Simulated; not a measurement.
# MgBr2: the cost of one run

Program: an electronic-structure code. Level of theory: DFT PBEsol, scalar-relativistic, plane waves, PAW. These are calculated values, not measurements.

The COD entry's cell or inner coordinates are ideal or old and differ from later refinements, so a difference from it is no clean test against experiment.

1 further run of the same task is left out (set aside as unsound or not needed).

## 1. The structure to begin with

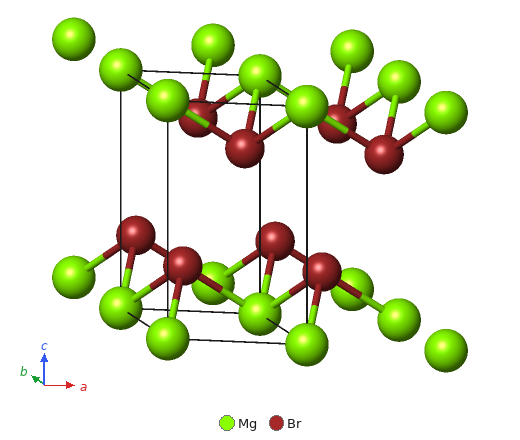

Start, viewed slightly off an axis; magnesium green, bromine red. 2×2×1 cells are drawn. Atoms on the faces are drawn again on the opposite ones.

Coordinates:

```
CELL_PARAMETERS angstrom
3.81877 0.00000 0.00000
-1.90939 3.30715 0.00000
0.00000 0.00000 6.59765
ATOMIC_POSITIONS crystal
Mg 0.00000 0.00000 0.00000
Br 0.33333 0.66667 0.22786
Br 0.66667 0.33333 0.77214
```

It is the result of an earlier relaxation at this level (volume 27.77 Å³/atom; gap on the mesh: 4.41 eV).

## 2. Relaxing at 3 GPa

At a set pressure the run lowers the enthalpy E + PV, so the energy alone may rise along the way.

The input, input.yaml:

```yaml
crystal:
  lattice:
    - [3.8187728659, 0.0, 0.0]
    - [-1.9093864329, 3.3071543132, 0.0]
    - [0.0, 0.0, 6.5976457306]
  atoms:
    - { symbol: Mg, position: [0.0, 0.0, 0.0] }
    - { symbol: Br, position: [0.3333333333, 0.6666666667, 0.2278554035] }
    - { symbol: Br, position: [0.6666666667, 0.3333333333, 0.7721445965] }
basis:
  ecutwfc: 420
kpoints:
  mp_grid: { grid: [9, 9, 4] }
hamiltonian:
  xc: pbesol
scf:
  occupations: { method: fixed }
output:
  forces: true
  stress: true
  eigenvalues: true
relax:
  adjacent_minimum: "off"
  f_tol: 0.001
  max_steps: 60
  cell: { stress_tol: 0.02, p_target: 3.0 }
```

What time and memory should one allow on 1 thread of an x86-64 CPU, shared host?

About 16 s, with a peak of 0.45 GiB.
